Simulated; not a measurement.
# How MgS expands on heating

Niningerite (MgS) in the cubic space group Fm3̄m, with a = 5.182 Å. Computed with PBEsol phonons from the program in the quasi-harmonic approximation.

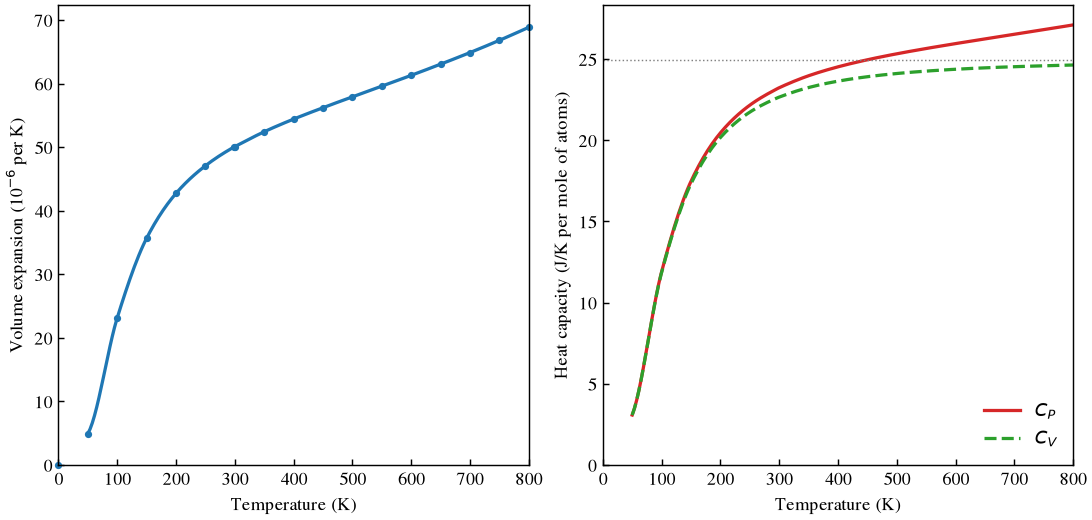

At 300 K the volume grows by 50.1 × 10⁻⁶ per kelvin, which is 16.7 × 10⁻⁶ for a length. At 800 K the heat capacity at constant pressure exceeds that at constant volume by 2.5 J/K per mole of atoms. These are quasi-harmonic values: phonons at several volumes, no other anharmonic effects.

The run (DFPT phonons and thermal expansion, PBEsol, MgS, 2 atoms, k-mesh 8×8×8, cutoff 487.2 eV, q-mesh 4×4×4) took 6.7 min on 4 threads of Arm Neoverse V1, shared host.
